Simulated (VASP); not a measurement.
# Bands of SnSe along high-symmetry lines, by element

SnSe in the orthorhombic space group Pnma; a = 11.719 Å, b = 4.132 Å and c = 4.671 Å. An r²SCAN calculation by VASP (2 × 6 × 5 k-points). The size of the dots shows how much of each state lies on each element, as shares of the weight projected on atoms.

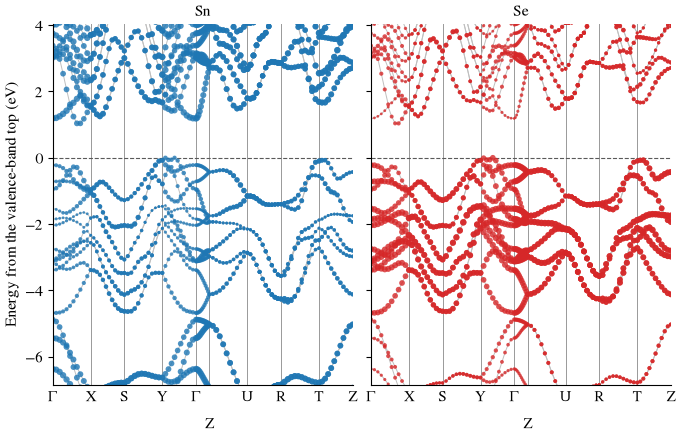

At the valence-band top, between Y and Γ (about 36 % of the way from Y), 64 % of the weight lies on Se and 36 % on Sn. At the conduction-band bottom, between X and Γ (about 27 % of the way from X), 64 % of the weight lies on Sn and 36 % on Se. On the lines shown, the highest filled state is between Y and Γ (about 36 % of the way from Y), the lowest empty one between X and Γ (about 27 % of the way from X). The gap between them is 1.04 eV and indirect; the smallest vertical gap is 1.33 eV, between X and Γ (about 36 % of the way from X). Spin–orbit coupling is left out; with Sn in the crystal it would split and shift some of these bands, gaps included.

The run (VASP, SCF and bands, r2SCAN, SnSe, 8 atoms, k-mesh 2×6×5, cutoff 400 eV) took 15 min on 4 MPI ranks of Intel Xeon Platinum 8488C (Sapphire Rapids), shared host.
